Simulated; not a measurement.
# Charge state −1 of V_N in AlN (P6_3mc), part 2 of 2

Aim: the structure, spin and electronic states of V_N in AlN (P6_3mc) with charge −1. The model is a cell of 96 host atoms with 1 N taken out.

Plane-wave PAW DFT, r2SCAN; relaxation and single points of a defect supercell at fixed charge in a uniform background.

So far: Starting point; Geometry, r2SCAN.

## (3) Single point on the relaxed structure

Level of this step: plane-wave PAW DFT, r2SCAN; single point of a charged defect supercell on the structure relaxed with r2SCAN; PAW set soft_1.

Defect states can disperse in a cell of this size, so the energy is taken again at a 2×2×2 shifted mesh, on the relaxed structure. This run also reports how far each state near the gap is spread, and the spin density at the nuclei.

The sampling is now a 2×2×2 shifted mesh.

File qm1_M2.point/input.yaml:

```yaml
crystal:
  checkpoint: "../qm1_M2.relax.run"
  host: checkpoint
total_charge: -1
basis:
  ecutwfc: 500
  xc_grid: 2
hamiltonian:
  xc: r2scan
  pseudopotentials: { kind: paw, paw: { folder: soft_1 } }
kpoints:
  mp_grid: { grid: [2, 2, 2], shift: [0.5, 0.5, 0.5] }
magnetization:
  spin_polarized: true
  initial_magnetization: 2
  spin_locking: { lock_magnetization: hard }
scf:
  occupations: { method: fermi_dirac, width: 0.01 }
  max_iter: 60
output:
  forces: true
  eigenvalues: true
  charged_corrections:
    epsilon: [4.49, 4.49, 4.72]
    static_epsilon: [8.15, 8.15, 9.65]
    defect_position: [0.666667, 0.5, 0.440398]
  eigenstates: { localisation: true }
  populations: true
  efg: {}
checkpoint:
  read: "../qm1_M2.relax.run"
  write: "../qm1_M2.point.run"
  compress: false
  write_wavefunctions: false
  write_every: 100000
```

Command:

```sh
$ dft run input.yaml --threads 8 --pin off --max-ram 15073MiB --backend cpu --events-out ev --progress --plain --runs-dir out
```

Numbers of over 12 decimals in the logs are rounded to 6 here.

What it wrote:

```text
[...]
crystal.checkpoint: the structure is that of <dir>, a `relax` run, at its step 10: its result, under r2scan at a charge of -1 e; 95 atoms read, 0 with a starting moment; crystal.structure_sha256 for this input is
[...]
Crystal: 95 atoms, lattice volume = 998.542 Å³
Basis set: ecut = 500 eV, 25363 PW (Γ), exchange–correlation on 160×160×150 points (8 copies of the dense FFT grid, shifted against one another)
Bands: 286, of which v1, the nominal top of the filled ones, is band 190 counted from 1 (189 counted from 0)
Symmetry: 1 space group operations
[...]
k-points: 4 of 8 (time reversal used)
[...]
Stability of the state it starts from, as read at its close in the collinear treatment: not read, because the mixer in use, unlike msr1, does not test its closes by its own steps (another_mixer); its run was given moments
Starting moments: Σ|m| = 2 μB on 95 of 95 sites; this step starts from the density that it was given
[...]
SCF iter   8: F=-44165.243480 eV  HF=-44165.243480 eV  |F-HF|=5.75e-10  |Δ(HF+E_count)|=   4.57e-8  Δρ=7.09e-7 (↑6.57e-7 ↓7.09e-7)  dr2=1.38e-8  dr2_τ=8.61e-11  dr2_m=5.17e-10  M=2.000 μB ∫|m|=2.179 μB  ethr=2.22e-11  ⟨swp⟩=3.2  Hψ=5058  notcnv=0
SCF 1 converged in 8 iterations: F = -44165.243480 eV  dr2 = 1.38e-8
[...]
this state was not tested for a lower state beside it, because the mixer in use, unlike msr1, does not test its closes by its own steps (another_mixer; see scf.mixing.algorithm and scf.lower_state_search)
SCF converged after 8 iterations
Magnetization: 2.0000 μB (191.0000 up, 189.0000 down)
Absolute magnetization: 2.1890 μB (∫|ρ↑−ρ↓|, with the PAW one-centre terms)
[...]
Per-site moments (μB) at R_I (Å): [(3.054875236378257e-5, 0.779258), (4.902216345094174e-5, 0.778228), (-0.00046303, 0.778950), [... 92 left out ...]
Free energy (F): -44165.243480 eV
[...]
Internal energy: -44165.243480 eV  (E = F + TS)
E sigma→0 (E₀):  -44165.243480 eV
Fermi energy:    10.902591 (↑ 10.905663, ↓ 9.447285) eV
[...]
--- Forces (eV/Å), atoms counted from 1 ---
  atom   1  Al    -0.00074006    -0.00315836    -0.00336697
  atom   2  Al     0.00189173    -0.00471623    -0.00257289
  [... 49 atoms left out ...]
  atom  52  Al    -0.01762053     0.01901157    -0.01498324
  [... 2 atoms left out ...]
  atom  55  N     -0.01134940    -0.00713559     0.00251881
  [... 1 atom left out ...]
  atom  57  N      0.00746288    -0.00385985    -0.00144879
  [... 16 atoms left out ...]
  atom  74  Al    -0.01185597    -0.02387687     0.00419124
  [... 2 atoms left out ...]
  atom  77  Al     0.00393170    -0.02115785    -0.00055910
  atom  78  Al    -0.00521442    -0.00194884     0.00959951
  atom  79  N     -0.01777244     0.00578291     0.00434760
  [... 2 atoms left out ...]
  atom  82  N      0.00463687     0.01194397     0.00849590
  [... 2 atoms left out ...]
  atom  85  Al     0.00306010     0.00088571    -0.01183392
  [... 9 atoms left out ...]
  atom  95  N      0.00990163     0.00876077     0.01731351
  max |Σ_I F_I| component: 9.34e-3 eV/Å
--- PAW observables at the nuclei: V_zz in 10²¹ V/m², potentials from the cell's mean, atoms counted from 1 ---
  [... 102 lines on atoms farther from the defect left out ...]
  atom  52  Al V_zz =    +1.103436   η = 0.7160   by run symmetry: allowed
            electrostatic potential = -1230.669524 V   contact ρ = 10109.307855 e/Å³   contact ρ_s (e/Å³): all electrons +2.229586, valence +2.157311
  [... 4 lines on atoms farther from the defect left out ...]
  atom  55  N  V_zz =    +0.755249   η = 0.1240   by run symmetry: allowed
[...]
atom  57  N  V_zz =    +0.815078   η = 0.1769   by run symmetry: allowed
[...]
atom  74  Al V_zz =    +0.975776   η = 0.6115   by run symmetry: allowed
[...]
atom  77  Al V_zz =    +1.471906   η = 0.2980   by run symmetry: allowed
[...]
atom  78  Al V_zz =    +1.174992   η = 0.7585   by run symmetry: allowed
[...]
atom  79  N  V_zz =    +0.675636   η = 0.2754   by run symmetry: allowed
[...]
atom  82  N  V_zz =    +0.787392   η = 0.1939   by run symmetry: allowed
[...]
atom  85  Al V_zz =    +1.062324   η = 0.3761   by run symmetry: allowed
[...]
atom  95  N  V_zz =    +0.523217   η = 0.8131   by run symmetry: allowed
[...]
F Makov-Payne    = n/a  (the rows are of the electrons' constant alone; dft place-levels tells what screens the charge)
[...]
--- Band table (eV; the first three rows and the last of 8) ---
[...]
[... further k-points left out ...]
--- Löwdin populations: 95 sites ---
  site symbol       q [e]    m [muB]
     0     Al      1.8727     0.0002
     1     Al      1.8718     0.0001
  [... 49 atoms left out ...]
    51     Al      2.2289     0.2965
  [... 2 atoms left out ...]
    54      N      6.0550     0.0098
  [... 1 atom left out ...]
    56      N      6.0533     0.0085
  [... 16 atoms left out ...]
    73     Al      2.2336     0.3484
  [... 2 atoms left out ...]
    76     Al      2.2466     0.2929
    77     Al      2.2304     0.2846
    78      N      6.0594     0.0325
  [... 2 atoms left out ...]
    81      N      6.0555     0.0115
  [... 2 atoms left out ...]
    84     Al      1.9109     0.0270
  [... 9 atoms left out ...]
    94      N      6.0634     0.0401
  spilling = 0.008672 (of n_electrons = 380.000000)
```

The job ended after 2.8 min (8 threads of Arm Neoverse V2, shared host; peak memory 12 GiB).

Reading the cycles: dr2 is the Hartree energy of the density residual (eV), the measure of convergence; HF is the Harris–Foulkes estimate of the energy, which meets the free energy F at convergence.

Under r2SCAN at a 2×2×2 shifted mesh the largest force component on this structure is 0.03 eV/Å.

States next to the filling edge at the first k-point, on the run's own zero (eigenstates.tsv). The participation number counts the atoms that a state is spread over, of 95; bands count from 0.

```
spin  band  energy (eV)  occupation  participation  largest share on  share
down   183        6.419        1.00           51.5               N79   0.04
down   184        6.510        1.00           56.4               N32   0.03
down   185        6.532        1.00           40.4               N91   0.07
down   186        6.559        1.00           50.5               N94   0.05
down   187        6.613        1.00           55.4               N94   0.04
down   188        7.368        1.00           12.2              Al77   0.15
down   189       11.559        0.00           13.7              Al74   0.17
down   190       11.768        0.00           14.3              Al52   0.14
down   191       11.851        0.00           13.2              Al77   0.16
down   192       12.895        0.00           88.9               N45   0.02
down   193       12.940        0.00           81.4              Al64   0.02
  up   185        6.502        1.00           52.3               N91   0.05
  up   186        6.541        1.00           50.7               N94   0.04
  up   187        6.590        1.00           58.1               N80   0.03
  up   188        6.892        1.00           18.5              Al77   0.11
  up   189       10.228        1.00           11.5              Al78   0.15
  up   190       10.254        1.00           11.3              Al52   0.16
  up   191       11.552        0.00           13.7              Al78   0.13
  up   192       12.659        0.00           35.1              Al74   0.08
  up   193       12.858        0.00           88.6               N45   0.02
  up   194       12.949        0.00           73.2              Al74   0.04
  up   195       13.038        0.00           79.0              Al74   0.03
```

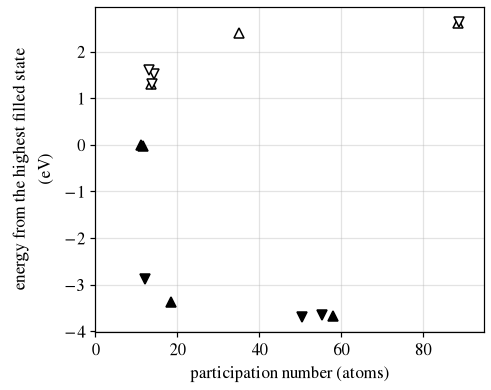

States next to the filling edge at the first k-point: energy against spread. Filled marks are occupied, open marks empty; triangles up and down are the spins.

Under r2SCAN at the first k-point of a 2×2×2 shifted mesh, the highest filled state is spin up, spread over 11 of 95 atoms, and the lowest empty one, 1.30 eV above it, is spin up, spread over 14 of 95 atoms.

Valence electrons by atom (Löwdin), nearest atoms first, with the excess over far atoms of the same element, which can also hold differences between inequivalent host sites (the log counts sites from 0):

| atom | distance from the centre (Å) | electrons | excess |
| --- | --- | --- | --- |
| Al77 | 1.74 | 2.247 | 0.375 |
| Al78 | 1.79 | 2.230 | 0.359 |
| Al52 | 1.82 | 2.229 | 0.358 |
| Al74 | 1.87 | 2.234 | 0.362 |
| Al85 | 3.02 | 1.911 | 0.040 |
| N82 | 3.05 | 6.056 | -0.017 |
| N57 | 3.05 | 6.053 | -0.019 |
| N55 | 3.07 | 6.055 | -0.018 |

The largest moments in the atoms' spheres: N94 0.05, Al74 0.05, N31 0.05, N83 0.04, Al52 0.04, N58 0.04 μB.

Contact couplings A = (2/3) μ0 ge μB gN μN ρs / (2S h), for each element's most abundant magnetic isotope:

```
atom  isotope  distance from the centre (Å)  contact spin density (e/Å³)  A (MHz)
Al74     27Al                          1.87                         2.45    211.5
Al52     27Al                          1.82                         2.23    192.6
Al78     27Al                          1.79                         2.02    174.3
Al77     27Al                          1.74                         1.15     99.3
 N94      14N                          3.15                        0.647     15.5
Al29     27Al                          4.81                        0.175     15.1
 Al5     27Al                          4.82                        0.165     14.3
 N31      14N                          3.17                        0.585     14.0
 N83      14N                          3.13                        0.584     14.0
 N58      14N                          3.13                        0.574     13.8
```

From the caveats of place-levels on the r2SCAN run of this state at a 2×2×2 shifted mesh, each cut to its opening words:

- charge −1 (2 μB): how wide its charge is, is not read beside other atoms or cores, and a band state would take no correction
- charge −1 (2 μB): its displacements don't fall off away from the defect: farther atoms stand 0.015 Å off the host's places
- charge −1 (2 μB): flagged: stability check not made

## (4) What came out

```yaml
charge: −1
total_moment: 2.00 μB, locked in the input
energy_gained_in_the_first_finished_relaxation_of_this_state_as_set_up: 2.81 eV, from the randomly displaced start
largest_displacement_from_the_ideal_sites: 0.18 Å
atoms_nearest_to_the_centre: Al 1.74, Al 1.79, Al 1.82, Al 1.87, Al 3.02, N 3.05, N 3.05, N 3.07, N 3.08, N 3.08, N 3.09, N 3.10 Å
correction_by_place_levels_image_charge_and_alignment_r2scan: 0.29 eV
highest_filled_state_at_the_first_k_point: spin up, spread over 11 of 95 atoms
lowest_empty_state_at_the_first_k_point: 1.30 eV above it, spin up, spread over 14 of 95 atoms
largest_contact_hyperfine_coupling: 212 MHz (27Al, Al74)
```

**Reading.** At charge −1 the cell relaxes by 2.81 eV from its start (a figure that depends in part on that start) in its first finished relaxation; after the last one (r2SCAN) atoms stand up to 0.18 Å from the ideal sites; at the first k-point the highest filled state is spread over 11 of 95 atoms and the lowest empty one lies 1.30 eV above it. place-levels (r2SCAN) holds charge −1 at 2 μB (lowest) and 0 μB (0.12 eV over the lowest), and puts (0/−1) at 4.16 eV above the valence top, with a gap of 4.87 eV. The energy fell by 2.813 eV from the randomly displaced start; against the sites as typed, Al77 ends farthest off, by 0.18 Å, once the mean shift is taken out. Limits: r2SCAN makes the gap too small and tends to spread out bound carriers.

[Logs are printed without paths, hosts, clocks, repeated set-up lines and the standing remarks that a program may print on its own settings, such as how far it seeks lower states.]

[Hosts, paths, dates, database ids (printed as entryN), source tags and the programs' standing remarks are cut or masked in the printed files.]

[A defect's name tells the site on which it was built; relaxed atoms can leave that site.]

[For some hosts the program warned that the k-mesh of the response run may be too coarse for force constants and the static dielectric constant; such warnings are not shown here.]
